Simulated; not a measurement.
# MgH₄Cl₂O₈: what Al Kα photoemission sees of the valence band

MgH₄Cl₂O₈ (space group P2₁/c, No. 14), a = 6.678 Å, b = 5.826 Å, c = 9.950 Å and β = 97.5°. Calculated with the r²SCAN functional (a plane-wave cutoff of 500 eV and 4 × 4 × 2 k-points); the density of states was taken on 6 × 6 × 4 k-points. Each shell's density of states is weighted with its atomic cross section and broadened (Gaussian of 0.6 eV, Lorentzian of 0.2 eV).

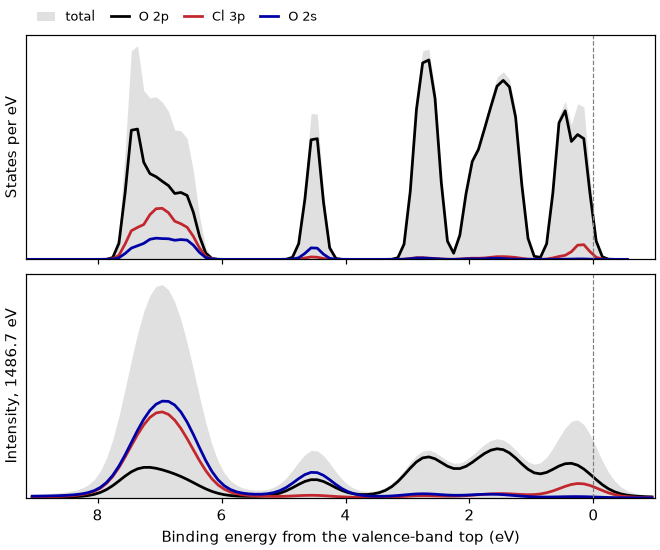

Of the filled states in the plot 79 % are O 2p, but they give 35 % of the intensity that these states yield at 1486.7 eV, since their cross section per electron is small. In the plot the spectrum peaks at 0.3 eV (a mix, O 2p first with 42 %), 1.6 eV (O 2p, 82 %), 2.7 eV (O 2p, 84 %), 4.6 eV (O 2s, 53 %) and 7.0 eV (a mix, O 2s first with 44 %). Another strong line lies outside the plot: O 2s at 20.1 eV.

The levels are Kohn–Sham ones, so measured peaks can lie elsewhere, and satellites and background are missing. The run says nothing on whether this crystal structure is the stable one.

Cost of the run (SCF, bands and DOS, r2SCAN, MgH4Cl2O8, 30 atoms, k-mesh 4×4×2, cutoff 500 eV, dense mesh 6×6×4): 2.4 min of wall time on 4 threads of Arm Neoverse V2, shared host.
